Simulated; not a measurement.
# Geometry relaxation, with input and output: MgAg2Ge2 (part 1 of 2)

The run: geometry relaxation of MgAg2Ge2 (I4/mmm, 5 atoms in the cell). Method and program: DFT PBEsol, scalar-relativistic, plane waves, PAW, no spin polarisation.

The structure was made by swapping elements on the sites of another compound; it need not be a known phase. It belongs to a series of runs on one base structure; here: Ca -> Mg on all its sites, cell and atoms relaxed.

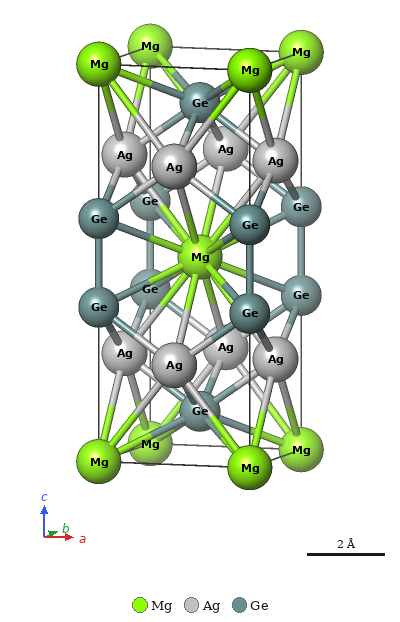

**Figure 1.** The starting structure (ball-and-stick view of the cell 2 times as large as that of the calculation, set on its symmetry axes, seen slightly off an axis). An atom can appear more than once, as a periodic image.

The input:
```yaml
crystal:
  lattice:
    - [-2.0735155987, 2.0735155987, 5.201158103]
    - [2.0735155987, -2.0735155987, 5.201158103]
    - [2.0735155987, 2.0735155987, -5.201158103]
  atoms:
    - { symbol: Mg, position: [0.0, 0.0, 0.0] }
    - { symbol: Ag, position: [0.75, 0.25, 0.5] }
    - { symbol: Ag, position: [0.25, 0.75, 0.5] }
    - { symbol: Ge, position: [0.3884394638, 0.3884394638, 0.0] }
    - { symbol: Ge, position: [0.6115605362, 0.6115605362, 0.0] }
basis:
  ecutwfc: 420
kpoints:
  mp_grid: { grid: [12, 12, 12] }
hamiltonian:
  xc: pbesol
scf:
  occupations: { method: gaussian, width: 0.1 }
output:
  forces: true
  stress: true
  eigenvalues: true
relax:
  adjacent_minimum: "off"
  f_tol: 0.01
  max_steps: 60
  cell: { stress_tol: 0.1 }
```

Command:
```bash
dft run input.yaml --threads 1 --pin off --max-ram 2560MiB --backend cpu --events-out ev --progress --plain --runs-dir out
```

What the program printed:
```
basis.fft_grid_basis auto: the FFT boxes are laid along the combinations [[1, 0, 1], [0, 1, 1], [0, 0, 1]] of the cell's own vectors, 4.147, 4.147 and 5.971 Å long. The dense box has 30×30×40 points. Along the cell's own vectors, as sized, it would have 40×40×40, 1.78 times as many. Of the 16 symmetry operations that the crystal satisfies within crystal.symmetry.tolerance (time reversal apart; of a slab, those that keep its plane) the dense box along the cell's own vectors carries 16, and the one as laid loses 12 of those. basis.fft_grid_basis: typed keeps the cell's own vectors: state it where this run's energies or levels are differenced outside the engine with another run's, or held beside a run that keeps those vectors.
Engine: dft, x86_64-unknown-linux-gnu
Pseudopotentials: kind: paw
Pseudopotential: Mg, paw, valence charge 10, recommended cutoff 420 eV (normal), Mg.paw
Pseudopotential: Ag, paw, valence charge 19, recommended cutoff 420 eV (normal), Ag.paw
Pseudopotential: Ge, paw, valence charge 14, recommended cutoff 420 eV (normal), Ge.paw
Functional definition: PBEsol
  exchange = pbesol_x
  correlation = pbesol_c
Crystal: 5 atoms, lattice volume = 89.449 Å³
Basis set: ecut = 420 eV, 1701 PW (Γ), FFT grids on a1+a3, a2+a3, a3, exchange–correlation on 60×60×80 points (8 copies of the dense FFT grid, shifted against one another)
Bands: 46, of which v1, the nominal top of the filled ones, is band 38 counted from 1 (37 counted from 0)
Symmetry: 16 space group operations
Space group: I4/mmm (ITA 139), of the structure as read, at distance tolerance 4.5e-5 Å
k-points: 163 of 1728
Non-local potential: Mg, projectors of the file, l = 0: 3, l = 1: 2, l = 2: 1
Non-local potential: Ag, projectors of the file, l = 0: 3, l = 1: 2, l = 2: 2, l = 3: 1
Non-local potential: Ge, projectors of the file, l = 0: 2, l = 1: 2, l = 2: 3, l = 3: 1
PAW form: soft (Blöchl's): semilocal exchange-correlation on the pseudo side does not see the compensation charge
PAW frozen core: Mg, regenerated for the run's functional, and the local potential with it (the file was generated under x = pbe(κ = 0.804, μ = 0.2195149727645171), c = pbe(β = 0.06672455060314922))
PAW frozen core: Ag, regenerated for the run's functional, and the local potential with it (the file was generated under x = pbe(κ = 0.804, μ = 0.2195149727645171), c = pbe(β = 0.06672455060314922))
PAW frozen core: Ge, regenerated for the run's functional, and the local potential with it (the file was generated under x = pbe(κ = 0.804, μ = 0.2195149727645171), c = pbe(β = 0.06672455060314922))
PAW one-centre angular grid: Mg, 110 points (default); XC on 64 Gauss nodes
PAW one-centre angular grid: Ag, 590 points (default); XC on 64 Gauss nodes
PAW one-centre angular grid: Ge, 590 points (default); XC on 64 Gauss nodes
Initial density: superposition of atomic densities (neutral atoms: chi_scale 0, normalization atom), corrected by the library's trained network
Initial wavefunctions: pseudopotential atomic-orbital guess
Functional: x = pbesol(κ = 0.804, μ = 0.12345679012345678), c = pbesol(β = 0.046)
SCF iter   1: F=—  HF=-25463.026092 eV  |F-HF|=—  |Δ(HF+E_count)|=         —  Δρ=6.22e-3  dr2=3.40e-2  ethr=1.77e-3  ⟨swp⟩=6.0  Hψ=25207  notcnv=0  defer=58
preconditioner: auto → Kerker (q_TF=auto, 2.655 Å⁻¹)  [metal: Δε(μ)=0.034 eV  Ē_g=17.022 eV  σ=0.100 eV  W_gap=0.19  n_scr=32 (ndim 8)  ℏωp=28.3 eV  f_vac=0.000  D(μ)=1.24/eV (n_scr^D=2)]
SCF iter   2: F=—  HF=-25463.018194 eV  |F-HF|=—  |Δ(HF+E_count)|=   7.90e-3  Δρ=2.07e-3  dr2=7.69e-3  ethr=4.47e-5  ⟨swp⟩=2.6  Hψ=14499  notcnv=0  defer=81
SCF iter   3: F=—  HF=-25463.016823 eV  |F-HF|=—  |Δ(HF+E_count)|=   1.37e-3  Δρ=1.13e-3  dr2=3.50e-3  ethr=1.01e-5  ⟨swp⟩=1.1  Hψ=7119  notcnv=0  defer=81
SCF iter   4: F=—  HF=-25463.015832 eV  |F-HF|=—  |Δ(HF+E_count)|=   9.91e-4  Δρ=3.64e-4  dr2=2.17e-4  ethr=4.61e-6  ⟨swp⟩=2.1  Hψ=9668  notcnv=0  defer=81
SCF iter   5: F=—  HF=-25463.015728 eV  |F-HF|=—  |Δ(HF+E_count)|=   1.03e-4  Δρ=1.78e-4  dr2=3.72e-5  ethr=2.85e-7  ⟨swp⟩=2.0  Hψ=11337  notcnv=0  defer=81
SCF iter   6: F=—  HF=-25463.015735 eV  |F-HF|=—  |Δ(HF+E_count)|=   6.65e-6  Δρ=6.08e-5  dr2=3.19e-6  ethr=4.89e-8  ⟨swp⟩=2.0  Hψ=11337  notcnv=0  defer=81
SCF iter   7: F=—  HF=-25463.015735 eV  |F-HF|=—  |Δ(HF+E_count)|=   3.69e-7  Δρ=1.81e-5  dr2=3.24e-7  ethr=4.19e-9  ⟨swp⟩=2.2  Hψ=10655  notcnv=0  defer=81
SCF iter   8: F=-25463.015735 eV  HF=-25463.015735 eV  |F-HF|=1.71e-8  |Δ(HF+E_count)|=   3.47e-8  Δρ=6.82e-6  dr2=3.75e-8  ethr=1.32e-10  ⟨swp⟩=8.5  Hψ=32286  notcnv=0
SCF 1 converged in 8 iterations: F = -25463.015735 eV  dr2 = 3.75e-8
  greatest PAW one-centre occupation: 1.001 electrons in one spin orbital (limit 2), on the Ag atom at site 2 (counted from 0), in its partial waves of l = 0
relax step   1: F+E_penalty+E_count = -25463.01573455 eV  Δ(F+E_penalty+E_count) = +0.000e0 eV  max|allowed force component| = 4.502e-1 eV/Å  Δτ_max = 0.0000 Å  P = +7.572 GPa  Ω = 89.449 Å³  (8 SCF iters, dr2 threshold 1.00e-7 eV, accepted)
Crystal: 5 atoms, lattice volume = 96.273 Å³
Basis set: ecut = 420 eV, 1897 PW (Γ), FFT grids on a1+a3, a2+a3, a3, exchange–correlation on 60×60×80 points (8 copies of the dense FFT grid, shifted against one another)
Initial density: handed on by an earlier stage of this run
Initial wavefunctions: those handed on with the density
iter 1 solved again at ethr=1.92e-4 eV; its pass at ethr=3.10e-3 eV (dr2=1.46e-1 eV) is discarded
SCF iter   1: F=—  HF=-25463.221900 eV  |F-HF|=—  |Δ(HF+E_count)|=         —  Δρ=9.41e-3  dr2=1.50e-1  ethr=1.92e-4  ⟨swp⟩=1.3  Hψ=32621  notcnv=0
preconditioner: auto → Kerker (q_TF=auto, 2.623 Å⁻¹)  [metal: Δε(μ)=0.006 eV  Ē_g=16.671 eV  σ=0.100 eV  W_gap=0.03  n_scr=32 (ndim 8)  ℏωp=27.3 eV  f_vac=0.000  D(μ)=1.70/eV (n_scr^D=10)]
SCF iter   2: F=—  HF=-25463.192157 eV  |F-HF|=—  |Δ(HF+E_count)|=   2.97e-2  Δρ=3.47e-3  dr2=2.26e-2  ethr=1.92e-4  ⟨swp⟩=2.0  Hψ=10189  notcnv=0
SCF iter   3: F=—  HF=-25463.187455 eV  |F-HF|=—  |Δ(HF+E_count)|=   4.70e-3  Δρ=1.65e-3  dr2=5.07e-3  ethr=2.97e-5  ⟨swp⟩=1.5  Hψ=7762  notcnv=0
SCF iter   4: F=—  HF=-25463.186317 eV  |F-HF|=—  |Δ(HF+E_count)|=   1.14e-3  Δρ=3.05e-4  dr2=1.36e-4  ethr=6.67e-6  ⟨swp⟩=2.2  Hψ=11322  notcnv=0  defer=1
SCF iter   5: F=—  HF=-25463.186279 eV  |F-HF|=—  |Δ(HF+E_count)|=   3.80e-5  Δρ=1.29e-4  dr2=3.36e-5  ethr=1.79e-7  ⟨swp⟩=2.3  Hψ=12472  notcnv=0  defer=3
SCF iter   6: F=—  HF=-25463.186263 eV  |F-HF|=—  |Δ(HF+E_count)|=   1.56e-5  Δρ=7.08e-5  dr2=1.00e-5  ethr=4.41e-8  ⟨swp⟩=2.0  Hψ=11374  notcnv=0  defer=3
SCF iter   7: F=—  HF=-25463.186261 eV  |F-HF|=—  |Δ(HF+E_count)|=   2.04e-6  Δρ=2.28e-5  dr2=6.86e-7  ethr=1.32e-8  ⟨swp⟩=2.0  Hψ=8976  notcnv=0  defer=3
SCF iter   8: F=-25463.186261 eV  HF=-25463.186261 eV  |F-HF|=2.51e-8  |Δ(HF+E_count)|=   1.02e-7  Δρ=7.08e-6  dr2=5.17e-8  ethr=6.58e-10  ⟨swp⟩=7.3  Hψ=29421  notcnv=0
SCF 2 converged in 8 iterations: F = -25463.186261 eV  dr2 = 5.17e-8
relax step   2: F+E_penalty+E_count = -25463.18626088 eV  Δ(F+E_penalty+E_count) = -1.705e-1 eV  max|allowed force component| = 6.643e-2 eV/Å  Δτ_max = 0.0206 Å  P = +0.164 GPa  Ω = 96.273 Å³  energy of the carried Pulay correction = -1.508e-3 eV  (8 SCF iters, dr2 threshold 5.00e-7 eV, accepted)
Crystal: 5 atoms, lattice volume = 96.316 Å³
Basis set: ecut = 420 eV, 1887 PW (Γ), FFT grids on a1+a3, a2+a3, a3, exchange–correlation on 60×60×80 points (8 copies of the dense FFT grid, shifted against one another)
iter 1 solved again at ethr=1.16e-6 eV; its pass at ethr=3.10e-3 eV (dr2=8.82e-4 eV) is discarded
SCF iter   1: F=—  HF=-25463.202199 eV  |F-HF|=—  |Δ(HF+E_count)|=         —  Δρ=1.17e-3  dr2=9.28e-4  ethr=1.16e-6  ⟨swp⟩=1.8  Hψ=37246  notcnv=0
preconditioner: auto → Kerker (q_TF=auto, 2.623 Å⁻¹)  [metal: Δε(μ)=0.014 eV  Ē_g=16.589 eV  σ=0.100 eV  W_gap=0.08  n_scr=32 (ndim 8)  ℏωp=27.3 eV  f_vac=0.000  D(μ)=2.02/eV (n_scr^D=10)]
SCF iter   2: F=—  HF=-25463.202037 eV  |F-HF|=—  |Δ(HF+E_count)|=   1.62e-4  Δρ=6.53e-4  dr2=3.54e-4  ethr=1.16e-6  ⟨swp⟩=1.0  Hψ=7500  notcnv=0
SCF iter   3: F=—  HF=-25463.201956 eV  |F-HF|=—  |Δ(HF+E_count)|=   8.12e-5  Δρ=1.71e-4  dr2=5.30e-5  ethr=4.66e-7  ⟨swp⟩=2.0  Hψ=9917  notcnv=0
SCF iter   4: F=—  HF=-25463.201943 eV  |F-HF|=—  |Δ(HF+E_count)|=   1.35e-5  Δρ=5.60e-5  dr2=1.20e-5  ethr=6.97e-8  ⟨swp⟩=2.0  Hψ=10159  notcnv=0
SCF iter   5: F=—  HF=-25463.201940 eV  |F-HF|=—  |Δ(HF+E_count)|=   2.31e-6  Δρ=2.44e-5  dr2=9.27e-7  ethr=1.58e-8  ⟨swp⟩=2.0  Hψ=11734  notcnv=0
SCF iter   6: F=-25463.201940 eV  HF=-25463.201940 eV  |F-HF|=6.82e-8  |Δ(HF+E_count)|=   7.08e-7  Δρ=1.20e-5  dr2=1.38e-7  ethr=6.58e-10  ⟨swp⟩=5.6  Hψ=29912  notcnv=0
SCF 3 converged in 6 iterations: F = -25463.201940 eV  dr2 = 1.38e-7
relax step   3: F+E_penalty+E_count = -25463.20193957 eV  Δ(F+E_penalty+E_count) = -1.568e-2 eV  max|allowed force component| = 2.409e-2 eV/Å  Δτ_max = 0.0090 Å  P = -0.109 GPa  Ω = 96.316 Å³  energy of the carried Pulay correction = -1.518e-3 eV  (6 SCF iters, dr2 threshold 5.00e-7 eV, accepted)
Crystal: 5 atoms, lattice volume = 95.327 Å³
Basis set: ecut = 420 eV, 1855 PW (Γ), FFT grids on a1+a3, a2+a3, a3, exchange–correlation on 60×60×80 points (8 copies of the dense FFT grid, shifted against one another)
iter 1 solved again at ethr=1.75e-5 eV; its pass at ethr=3.10e-3 eV (dr2=1.33e-2 eV) is discarded
SCF iter   1: F=—  HF=-25463.222077 eV  |F-HF|=—  |Δ(HF+E_count)|=         —  Δρ=3.56e-3  dr2=1.29e-2  ethr=1.75e-5  ⟨swp⟩=2.0  Hψ=36614  notcnv=0
preconditioner: auto → Kerker (q_TF=auto, 2.627 Å⁻¹)  [metal: Δε(μ)=0.014 eV  Ē_g=16.589 eV  σ=0.100 eV  W_gap=0.08  n_scr=32 (ndim 8)  ℏωp=27.4 eV  f_vac=0.000  D(μ)=2.17/eV (n_scr^D=10)]
SCF iter   2: F=—  HF=-25463.220540 eV  |F-HF|=—  |Δ(HF+E_count)|=   1.54e-3  Δρ=2.14e-3  dr2=7.03e-3  ethr=1.70e-5  ⟨swp⟩=1.0  Hψ=7498  notcnv=0
SCF iter   3: F=—  HF=-25463.218813 eV  |F-HF|=—  |Δ(HF+E_count)|=   1.73e-3  Δρ=4.70e-4  dr2=4.25e-4  ethr=9.25e-6  ⟨swp⟩=1.9  Hψ=7965  notcnv=0
SCF iter   4: F=—  HF=-25463.218706 eV  |F-HF|=—  |Δ(HF+E_count)|=   1.06e-4  Δρ=2.42e-4  dr2=9.80e-5  ethr=5.60e-7  ⟨swp⟩=2.0  Hψ=9923  notcnv=0
SCF iter   5: F=—  HF=-25463.218686 eV  |F-HF|=—  |Δ(HF+E_count)|=   2.01e-5  Δρ=7.08e-5  dr2=5.44e-6  ethr=1.29e-7  ⟨swp⟩=2.2  Hψ=11621  notcnv=0
SCF iter   6: F=—  HF=-25463.218686 eV  |F-HF|=—  |Δ(HF+E_count)|=   5.93e-7  Δρ=3.01e-5  dr2=7.96e-7  ethr=7.16e-9  ⟨swp⟩=2.0  Hψ=11739  notcnv=0
SCF iter   7: F=-25463.218685 eV  HF=-25463.218685 eV  |F-HF|=5.18e-8  |Δ(HF+E_count)|=   4.40e-7  Δρ=1.24e-5  dr2=1.47e-7  ethr=6.58e-10  ⟨swp⟩=5.8  Hψ=30512  notcnv=0
SCF 4 converged in 7 iterations: F = -25463.218685 eV  dr2 = 1.47e-7
relax step   4: F+E_penalty+E_count = -25463.21868506 eV  Δ(F+E_penalty+E_count) = -1.675e-2 eV  max|allowed force component| = 2.651e-2 eV/Å  Δτ_max = 0.0383 Å  P = +0.017 GPa  Ω = 95.327 Å³  energy of the carried Pulay correction = -1.306e-3 eV  (7 SCF iters, dr2 threshold 5.00e-7 eV, accepted)
Crystal: 5 atoms, lattice volume = 95.450 Å³
Basis set: ecut = 420 eV, 1847 PW (Γ), FFT grids on a1+a3, a2+a3, a3, exchange–correlation on 60×60×80 points (8 copies of the dense FFT grid, shifted against one another)
iter 1 solved again at ethr=5.34e-7 eV; its pass at ethr=3.10e-3 eV (dr2=4.06e-4 eV) is discarded
SCF iter   1: F=—  HF=-25463.218967 eV  |F-HF|=—  |Δ(HF+E_count)|=         —  Δρ=4.38e-4  dr2=2.13e-4  ethr=5.34e-7  ⟨swp⟩=2.9  Hψ=32265  notcnv=0
preconditioner: auto → Kerker (q_TF=auto, 2.627 Å⁻¹)  [metal: Δε(μ)=0.011 eV  Ē_g=16.608 eV  σ=0.100 eV  W_gap=0.06  n_scr=32 (ndim 8)  ℏωp=27.4 eV  f_vac=0.000  D(μ)=2.19/eV (n_scr^D=10)]
SCF iter   2: F=—  HF=-25463.218943 eV  |F-HF|=—  |Δ(HF+E_count)|=   2.39e-5  Δρ=2.61e-4  dr2=1.17e-4  ethr=2.81e-7  ⟨swp⟩=1.0  Hψ=7503  notcnv=0
SCF iter   3: F=—  HF=-25463.218909 eV  |F-HF|=—  |Δ(HF+E_count)|=   3.34e-5  Δρ=7.03e-5  dr2=7.89e-6  ethr=1.54e-7  ⟨swp⟩=2.0  Hψ=8378  notcnv=0
SCF iter   4: F=—  HF=-25463.218896 eV  |F-HF|=—  |Δ(HF+E_count)|=   1.34e-5  Δρ=3.45e-5  dr2=1.99e-6  ethr=1.04e-8  ⟨swp⟩=2.0  Hψ=12553  notcnv=0
SCF iter   5: F=—  HF=-25463.218895 eV  |F-HF|=—  |Δ(HF+E_count)|=   4.20e-7  Δρ=9.03e-6  dr2=8.26e-8  ethr=2.62e-9  ⟨swp⟩=2.0  Hψ=8096  notcnv=0
SCF iter   6: F=-25463.218895 eV  HF=-25463.218895 eV  |F-HF|=1.21e-8  |Δ(HF+E_count)|=   1.50e-9  Δρ=3.20e-6  dr2=1.06e-8  ethr=5.78e-11  ⟨swp⟩=4.4  Hψ=25818  notcnv=0
SCF 5 converged in 6 iterations: F = -25463.218895 eV  dr2 = 1.06e-8
relax step   5: F+E_penalty+E_count = -25463.21889545 eV  Δ(F+E_penalty+E_count) = -2.104e-4 eV  max|allowed force component| = 4.083e-3 eV/Å  Δτ_max = 0.0049 Å  P = -0.009 GPa  Ω = 95.450 Å³  energy of the carried Pulay correction = -1.332e-3 eV  (6 SCF iters, dr2 threshold 4.39e-8 eV, accepted)
Basis set: ecut = 420 eV, 1847 PW (Γ), FFT grids on a1+a3, a2+a3, a3, exchange–correlation on 60×60×90 points (8 copies of the dense FFT grid, shifted against one another)
Initial wavefunctions: pseudopotential atomic-orbital guess (no wavefunctions were taken with the density)
iter 1 solved again at ethr=1.21e-7 eV; its pass at ethr=3.10e-3 eV (dr2=9.20e-5 eV) is discarded
SCF iter   1: F=—  HF=-25463.219717 eV  |F-HF|=—  |Δ(HF+E_count)|=         —  Δρ=1.65e-3  dr2=5.99e-5  ethr=1.21e-7  ⟨swp⟩=3.0  Hψ=44805  notcnv=0
preconditioner: auto → Kerker (q_TF=auto, 2.627 Å⁻¹)  [metal: Δε(μ)=0.011 eV  Ē_g=16.606 eV  σ=0.100 eV  W_gap=0.06  n_scr=32 (ndim 8)  ℏωp=27.4 eV  f_vac=0.000  D(μ)=2.19/eV (n_scr^D=10)]
SCF iter   2: F=—  HF=-25463.220992 eV  |F-HF|=—  |Δ(HF+E_count)|=   1.27e-3  Δρ=8.40e-4  dr2=1.55e-5  ethr=7.88e-8  ⟨swp⟩=1.1  Hψ=7514  notcnv=0
SCF iter   3: F=—  HF=-25463.221377 eV  |F-HF|=—  |Δ(HF+E_count)|=   3.85e-4  Δρ=2.23e-5  dr2=8.23e-8  ethr=2.03e-8  ⟨swp⟩=1.0  Hψ=7498  notcnv=0
SCF iter   4: F=—  HF=-25463.221376 eV  |F-HF|=—  |Δ(HF+E_count)|=   1.63e-6  Δρ=3.45e-6  dr2=1.25e-8  ethr=1.08e-10  ⟨swp⟩=2.7  Hψ=11920  notcnv=0
SCF iter   5: F=—  HF=-25463.221376 eV  |F-HF|=—  |Δ(HF+E_count)|=   1.72e-9  Δρ=1.38e-6  dr2=3.83e-9  ethr=1.64e-11  ⟨swp⟩=2.3  Hψ=12132  notcnv=0
SCF iter   6: F=—  HF=-25463.221376 eV  |F-HF|=—  |Δ(HF+E_count)|=  6.69e-10  Δρ=6.36e-7  dr2=1.06e-9  ethr=5.04e-12  ⟨swp⟩=1.3  Hψ=7567  notcnv=0
SCF iter   7: F=-25463.221376 eV  HF=-25463.221376 eV  |F-HF|=5.46e-11  |Δ(HF+E_count)|=  2.58e-10  Δρ=2.49e-7  dr2=9.18e-11  ethr=1.00e-12  ⟨swp⟩=3.0  Hψ=26183  notcnv=0
SCF 6 converged in 7 iterations: F = -25463.221376 eV  dr2 = 9.18e-11
relax step   6: F+E_penalty+E_count = -25463.22137552 eV  Δ(F+E_penalty+E_count) = -2.480e-3 eV  max|allowed force component| = 3.612e-3 eV/Å  Δτ_max = 0.0000 Å  P = +0.030 GPa  Ω = 95.450 Å³  stress off target by 1.33e-1 GPa  SCF on the basis re-selected at this cell (its energy is not comparable with the rows above)  (7 SCF iters)
basis re-selected at this cell: Δ(F+E_penalty+E_count) = -2.480e-3 eV, ΔP = +0.040 GPa vs the last step (what re-selecting the basis moved, of the pressure what is left beyond the Pulay correction that the steps carried, after the strain that the cell walked since its last selection, with what the two solves' SCF thresholds leave and, on support functions, any second-order correction that the steps lacked; it is no measure of the basis error at this ecutwfc). The dense FFT grid was sized anew with the basis: this SCF ran on 30×30×45 points, the steps before it on 30×30×40, so part of this shift can come from that change (see relax.cell in the input reference). This SCF's stress stands 1.33e-1 GPa from its target on what of the cell is left free (relax.cell.stress_tol is 1.00e-1 GPa) and its largest allowed force component is 3.61e-3 eV/Å (relax.f_tol is 1.00e-2 eV/Å): not within both, so this SCF does not close the relaxation
Crystal: 5 atoms, lattice volume = 95.453 Å³
Basis set: ecut = 420 eV, 1855 PW (Γ), FFT grids on a1+a3, a2+a3, a3, exchange–correlation on 60×60×90 points (8 copies of the dense FFT grid, shifted against one another)
iter 1 solved again at ethr=1.87e-7 eV; its pass at ethr=3.10e-3 eV (dr2=1.42e-4 eV) is discarded
```

The PBEsol cell relaxation behind this (5 atoms in its input) took 4.6 min of wall time on one thread of Intel Xeon Platinum 8259CL (Skylake/Cascade Lake), with a peak memory of 0.81 GiB. The host was shared, and the program was a development build.
